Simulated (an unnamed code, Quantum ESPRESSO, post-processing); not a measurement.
# Tuning the work function of Fe(100), part 9 of 9

Aim: how a monolayer of each of several elements shifts the work function of Fe(100).

Quantum ESPRESSO 7.5; plane-wave DFT, PBE, GBRV ultrasoft pseudopotentials; geometry by the unnamed code with PAW datasets.

So far. Step 12 (Ground state, Cl overlayer): The covered face stands at 4.87 eV against 3.86 eV when clean. Step 12 (Ground state, Cl overlayer): Inside the slab this potential holds the local part of the pseudopotentials, which can be repulsive at the nuclei; only its value in the vacuum has a meaning of its own.

## 13. Projections on atomic orbitals, Cl overlayer

Cl.pdos.in reads:

```
&projwfc
  prefix = 'Cl.esm'
  outdir = './out'
  filpdos = 'Cl.pdos'
  Emin = -12.398
  Emax = -0.398
  DeltaE = 0.1
  ngauss = 0
  degauss = 0.01
/
```

Launch:

```
$ OMP_NUM_THREADS=1 mpirun -n 4 projwfc.x -in Cl.pdos.in > Cl.pdos.out
```

The log of the run:

```text
[banner, memory and clock lines left out]
Program PROJWFC v.7.5 starts

          URL

     ./out/Cl.esm.save/

     IMPORTANT: XC functional enforced from input :
     Exchange-correlation= PBE
                           (   1   4   3   4   0   0   0)
     Any further DFT definition will be discarded
     Please, verify this is what you really want

     Check: negative core charge=   -0.000028

     negative rho (up, down):  7.846E-03 7.904E-03

     Gaussian broadening (read from input): ngauss,degauss=   0    0.010000

     Calling projwave ....
     one sub-group per band group will be used

     linear algebra parallelized on   4 procs

  Problem Sizes
  natomwfc =           69
  nx       =           35
  nbnd     =           53
  nkstot   =           30
  npwx     =         1539
  nkb      =          108

     Atomic states used for projection
     (read from pseudopotential files):

     state #   1: atom   1 (Fe ), wfc  1 (l=0 m= 1)
     state #   2: atom   1 (Fe ), wfc  2 (l=1 m= 1)
     state #   3: atom   1 (Fe ), wfc  2 (l=1 m= 2)
     state #   4: atom   1 (Fe ), wfc  2 (l=1 m= 3)
     state #   5: atom   1 (Fe ), wfc  3 (l=2 m= 1)
     state #   6: atom   1 (Fe ), wfc  3 (l=2 m= 2)
     state #   7: atom   1 (Fe ), wfc  3 (l=2 m= 3)
     state #   8: atom   1 (Fe ), wfc  3 (l=2 m= 4)
     state #   9: atom   1 (Fe ), wfc  3 (l=2 m= 5)
     state #  10: atom   1 (Fe ), wfc  4 (l=0 m= 1)
     state #  11: atom   1 (Fe ), wfc  5 (l=1 m= 1)
     state #  12: atom   1 (Fe ), wfc  5 (l=1 m= 2)
     state #  13: atom   1 (Fe ), wfc  5 (l=1 m= 3)
     state #  14: atom   2 (Fe ), wfc  1 (l=0 m= 1)
     state #  15: atom   2 (Fe ), wfc  2 (l=1 m= 1)
     state #  16: atom   2 (Fe ), wfc  2 (l=1 m= 2)
     state #  17: atom   2 (Fe ), wfc  2 (l=1 m= 3)
     state #  18: atom   2 (Fe ), wfc  3 (l=2 m= 1)
     state #  19: atom   2 (Fe ), wfc  3 (l=2 m= 2)
     state #  20: atom   2 (Fe ), wfc  3 (l=2 m= 3)
     state #  21: atom   2 (Fe ), wfc  3 (l=2 m= 4)
     state #  22: atom   2 (Fe ), wfc  3 (l=2 m= 5)
     state #  23: atom   2 (Fe ), wfc  4 (l=0 m= 1)
     state #  24: atom   2 (Fe ), wfc  5 (l=1 m= 1)
     state #  25: atom   2 (Fe ), wfc  5 (l=1 m= 2)
     state #  26: atom   2 (Fe ), wfc  5 (l=1 m= 3)
     state #  27: atom   3 (Fe ), wfc  1 (l=0 m= 1)
     state #  28: atom   3 (Fe ), wfc  2 (l=1 m= 1)
     state #  29: atom   3 (Fe ), wfc  2 (l=1 m= 2)
     state #  30: atom   3 (Fe ), wfc  2 (l=1 m= 3)
     state #  31: atom   3 (Fe ), wfc  3 (l=2 m= 1)
     state #  32: atom   3 (Fe ), wfc  3 (l=2 m= 2)
     state #  33: atom   3 (Fe ), wfc  3 (l=2 m= 3)
     state #  34: atom   3 (Fe ), wfc  3 (l=2 m= 4)
     state #  35: atom   3 (Fe ), wfc  3 (l=2 m= 5)
     state #  36: atom   3 (Fe ), wfc  4 (l=0 m= 1)
     state #  37: atom   3 (Fe ), wfc  5 (l=1 m= 1)
     state #  38: atom   3 (Fe ), wfc  5 (l=1 m= 2)
     state #  39: atom   3 (Fe ), wfc  5 (l=1 m= 3)
     state #  40: atom   4 (Fe ), wfc  1 (l=0 m= 1)
     state #  41: atom   4 (Fe ), wfc  2 (l=1 m= 1)
     state #  42: atom   4 (Fe ), wfc  2 (l=1 m= 2)
     state #  43: atom   4 (Fe ), wfc  2 (l=1 m= 3)
     state #  44: atom   4 (Fe ), wfc  3 (l=2 m= 1)
     state #  45: atom   4 (Fe ), wfc  3 (l=2 m= 2)
     state #  46: atom   4 (Fe ), wfc  3 (l=2 m= 3)
     state #  47: atom   4 (Fe ), wfc  3 (l=2 m= 4)
     state #  48: atom   4 (Fe ), wfc  3 (l=2 m= 5)
     state #  49: atom   4 (Fe ), wfc  4 (l=0 m= 1)
     state #  50: atom   4 (Fe ), wfc  5 (l=1 m= 1)
     state #  51: atom   4 (Fe ), wfc  5 (l=1 m= 2)
     state #  52: atom   4 (Fe ), wfc  5 (l=1 m= 3)
     state #  53: atom   5 (Fe ), wfc  1 (l=0 m= 1)
     state #  54: atom   5 (Fe ), wfc  2 (l=1 m= 1)
     state #  55: atom   5 (Fe ), wfc  2 (l=1 m= 2)
     state #  56: atom   5 (Fe ), wfc  2 (l=1 m= 3)
     state #  57: atom   5 (Fe ), wfc  3 (l=2 m= 1)
     state #  58: atom   5 (Fe ), wfc  3 (l=2 m= 2)
     state #  59: atom   5 (Fe ), wfc  3 (l=2 m= 3)
     state #  60: atom   5 (Fe ), wfc  3 (l=2 m= 4)
     state #  61: atom   5 (Fe ), wfc  3 (l=2 m= 5)
     state #  62: atom   5 (Fe ), wfc  4 (l=0 m= 1)
     state #  63: atom   5 (Fe ), wfc  5 (l=1 m= 1)
     state #  64: atom   5 (Fe ), wfc  5 (l=1 m= 2)
     state #  65: atom   5 (Fe ), wfc  5 (l=1 m= 3)
     state #  66: atom   6 (Cl ), wfc  1 (l=0 m= 1)
     state #  67: atom   6 (Cl ), wfc  2 (l=1 m= 1)
     state #  68: atom   6 (Cl ), wfc  2 (l=1 m= 2)
     state #  69: atom   6 (Cl ), wfc  2 (l=1 m= 3)

[... projections of each state ...]
Lowdin Charges:

     Atom #   1: total charge =  15.7816, s =  2.5055, p =  6.9441, d =  6.3319,
                 spin up      =   9.4742, s =  1.2585,
                 spin up      =   9.4742, p =  3.4807, pz=  1.1406, px=  1.1700, py=  1.1700,
                 spin up      =   9.4742, d =  4.7350, dz2=  0.9598, dxz=  0.9509, dyz=  0.9509, dx2-y2=  0.9354, dxy=  0.9380,
                 spin down    =   6.3074, s =  1.2470,
                 spin down    =   6.3074, p =  3.4635, pz=  1.0989, px=  1.1823, py=  1.1823,
                 spin down    =   6.3074, d =  1.5969, dz2=  0.2737, dxz=  0.3168, dyz=  0.3168, dx2-y2=  0.2920, dxy=  0.3976,
                 polarization =   3.1668, s =  0.0115, p =  0.0172, d =  3.1381,
     Atom #   2: total charge =  16.0489, s =  2.4199, p =  7.2506, d =  6.3784,
                 spin up      =   9.2622, s =  1.1967,
                 spin up      =   9.2622, p =  3.5492, pz=  1.1884, px=  1.1804, py=  1.1804,
                 spin up      =   9.2622, d =  4.5164, dz2=  0.9250, dxz=  0.8899, dyz=  0.8899, dx2-y2=  0.9107, dxy=  0.9008,
                 spin down    =   6.7867, s =  1.2232,
                 spin down    =   6.7867, p =  3.7015, pz=  1.2450, px=  1.2282, py=  1.2282,
                 spin down    =   6.7867, d =  1.8620, dz2=  0.2703, dxz=  0.4540, dyz=  0.4540, dx2-y2=  0.2537, dxy=  0.4301,
                 polarization =   2.4755, s = -0.0266, p = -0.1523, d =  2.6543,
     Atom #   3: total charge =  15.9685, s =  2.4036, p =  7.1951, d =  6.3698,
                 spin up      =   9.2240, s =  1.1911,
                 spin up      =   9.2240, p =  3.5280, pz=  1.1813, px=  1.1734, py=  1.1734,
                 spin up      =   9.2240, d =  4.5048, dz2=  0.9269, dxz=  0.8857, dyz=  0.8857, dx2-y2=  0.9135, dxy=  0.8932,
                 spin down    =   6.7445, s =  1.2125,
                 spin down    =   6.7445, p =  3.6670, pz=  1.2233, px=  1.2219, py=  1.2219,
                 spin down    =   6.7445, d =  1.8650, dz2=  0.2413, dxz=  0.4637, dyz=  0.4637, dx2-y2=  0.2806, dxy=  0.4157,
                 polarization =   2.4796, s = -0.0213, p = -0.1390, d =  2.6399,
     Atom #   4: total charge =  15.9740, s =  2.4223, p =  7.1900, d =  6.3617,
                 spin up      =   9.3215, s =  1.2006,
                 spin up      =   9.3215, p =  3.5330, pz=  1.1697, px=  1.1817, py=  1.1817,
                 spin up      =   9.3215, d =  4.5878, dz2=  0.9499, dxz=  0.9092, dyz=  0.9092, dx2-y2=  0.9287, dxy=  0.8908,
                 spin down    =   6.6525, s =  1.2217,
                 spin down    =   6.6525, p =  3.6570, pz=  1.2043, px=  1.2263, py=  1.2263,
                 spin down    =   6.6525, d =  1.7739, dz2=  0.2399, dxz=  0.4289, dyz=  0.4289, dx2-y2=  0.2525, dxy=  0.4236,
                 polarization =   2.6689, s = -0.0210, p = -0.1239, d =  2.8139,
     Atom #   5: total charge =  15.9469, s =  2.4269, p =  7.1616, d =  6.3585,
                 spin up      =   9.5140, s =  1.2070,
                 spin up      =   9.5140, p =  3.5558, pz=  1.1977, px=  1.1791, py=  1.1791,
                 spin up      =   9.5140, d =  4.7512, dz2=  0.9608, dxz=  0.9345, dyz=  0.9345, dx2-y2=  0.9524, dxy=  0.9690,
                 spin down    =   6.4329, s =  1.2199,
                 spin down    =   6.4329, p =  3.6058, pz=  1.2041, px=  1.2008, py=  1.2008,
                 spin down    =   6.4329, d =  1.6072, dz2=  0.3347, dxz=  0.3650, dyz=  0.3650, dx2-y2=  0.3306, dxy=  0.2119,
                 polarization =   3.0811, s = -0.0129, p = -0.0499, d =  3.1440,
     Atom #   6: total charge =   6.8541, s =  1.7910, p =  5.0630, d =  0.0000,
                 spin up      =   3.5434, s =  0.8999,
                 spin up      =   3.5434, p =  2.6434, pz=  0.8716, px=  0.8859, py=  0.8859,
                 spin up      =   3.5434, d =  0.0000, dz2=  0.0000, dxz=  0.0000, dyz=  0.0000, dx2-y2=  0.0000, dxy=  0.0000,
                 spin down    =   3.3107, s =  0.8911,
                 spin down    =   3.3107, p =  2.4196, pz=  0.8058, px=  0.8069, py=  0.8069,
                 spin down    =   3.3107, d =  0.0000, dz2=  0.0000, dxz=  0.0000, dyz=  0.0000, dx2-y2=  0.0000, dxy=  0.0000,
                 polarization =   0.2327, s =  0.0089, p =  0.2238, d =  0.0000,
     Spilling Parameter:   0.0049

Note: The following floating-point exceptions are signalling: IEEE_DIVIDE_BY_ZERO IEEE_UNDERFLOW_FLAG
Note: The following floating-point exceptions are signalling: IEEE_DIVIDE_BY_ZERO IEEE_UNDERFLOW_FLAG
Note: The following floating-point exceptions are signalling: IEEE_DIVIDE_BY_ZERO IEEE_UNDERFLOW_FLAG
Note: The following floating-point exceptions are signalling: IEEE_DIVIDE_BY_ZERO IEEE_UNDERFLOW_FLAG
```

Hardware: 4 MPI ranks of Arm Neoverse V1, shared host.

Read from the output:

- spilling of the projection: 0.0049

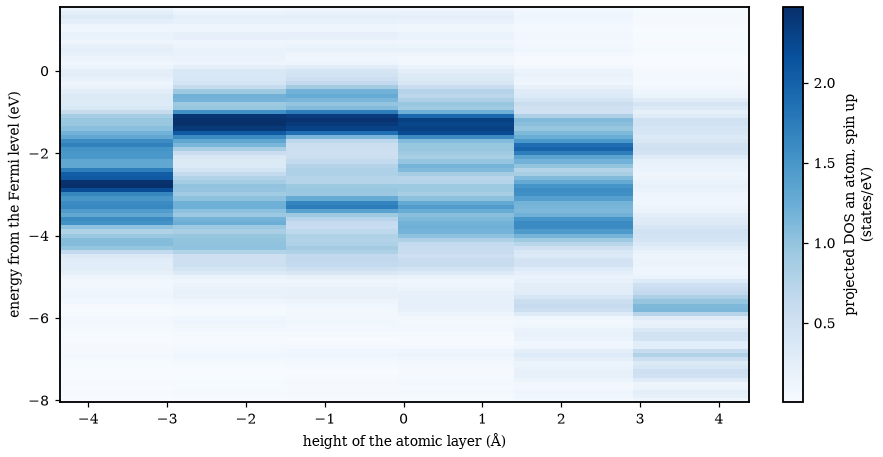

Projected DOS an atom, spin up over height of the atomic layer and energy from the Fermi level. Columns are the atomic layers from the bottom up.

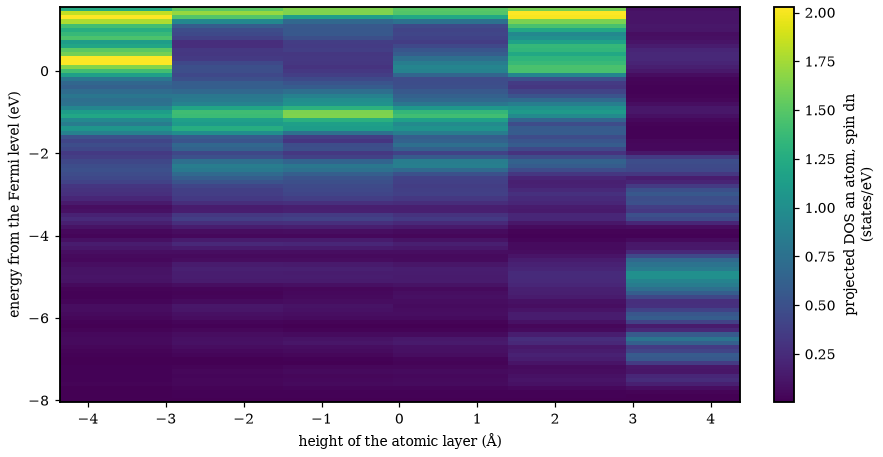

Projected DOS an atom, spin dn over height of the atomic layer and energy from the Fermi level. Columns are the atomic layers from the bottom up.

The atomic orbitals miss 0.5 % of the occupied states; for empty states the projections can miss much more.

## 14. The series side by side

Against the clean face, with Pauling's electronegativity for orientation:

```csv
overlayer,electronegativity,height over the top plane (Å),change of work function (eV),step from the unnamed code's dipole (eV)
O,3.44,0.43,+0.52,+0.49
S,2.58,1.02,+0.78,+0.74
Cl,3.16,1.47,+1.01,+1.00
```

All levels:

```csv
level,covered face (eV),bare face (eV),"unnamed code, covered face (eV)",dipole by the unnamed code (e Å)
clean,3.865,3.867,3.87,-9.47e-4
O,4.387,3.849,4.352,-0.02321
S,4.642,3.893,4.643,-0.03479
Cl,4.873,3.923,4.933,-0.04647
```

## 15. A check by hand

Under Cl the faces differ by +0.95 eV. By the Helmholtz relation p = −Δφ A/180.95 = -0.0433 e Å a cell, or -0.21 D; the unnamed code's dipole is -0.0465 e Å.

## 16. Results

```yaml
work_function_of_the_clean_face: 3.86 eV
change_under_o: +0.52 eV
change_under_s: +0.78 eV
change_under_cl: +1.01 eV
```

What this shows: On a clean face of 3.86 eV the changes run from +0.52 eV (O) to +1.01 eV (Cl) (PBE, GBRV ultrasoft). Electronegativity alone doesn't order the changes: height, charge transfer and the push-back of the metal's own spill-out all enter the dipole. Of 4 overlayers planned, 3 are shown; the others were not run or did not converge. The bare face moves by 0.07 eV over the row; it should not move at all, so the changes above are uncertain by about as much. Full 1×1 monolayers on one site are model structures; at this coverage neighbours depolarise each other, and real layers may take other sites or reconstruct. The upper layers were relaxed under PBE at the tabulated lattice constant.

Computed beside measured:

| quantity | measured | PBE, GBRV ultrasoft, clean |
| --- | --- | --- |
| work function (clean (100) face) (eV) | 4.75 | 3.86 (-0.89 eV) |

Measured values from arxiv:1902.07811 (2019).

How well it matches: The work function is off by -0.89 eV: a clear miss. The grades are ours: good and fair within 3 and 7 % for the work function. Other measurements of the same face can differ from the value quoted by 0.1 to 0.2 eV.

[Logs are printed without paths, hosts, clocks, repeated set-up lines and the standing remarks that a program may print on its own settings, such as how far it seeks lower states.]

[Hosts, paths, dates, database ids (printed as entryN), source tags and the programs' standing remarks are cut or masked in the printed files.]

[Maps of the electrostatic potential energy from the unnamed code leave out the sawtooth potential of an applied field or a dipole correction, so their vacuum need not be flat; planar profiles and work functions include it.]
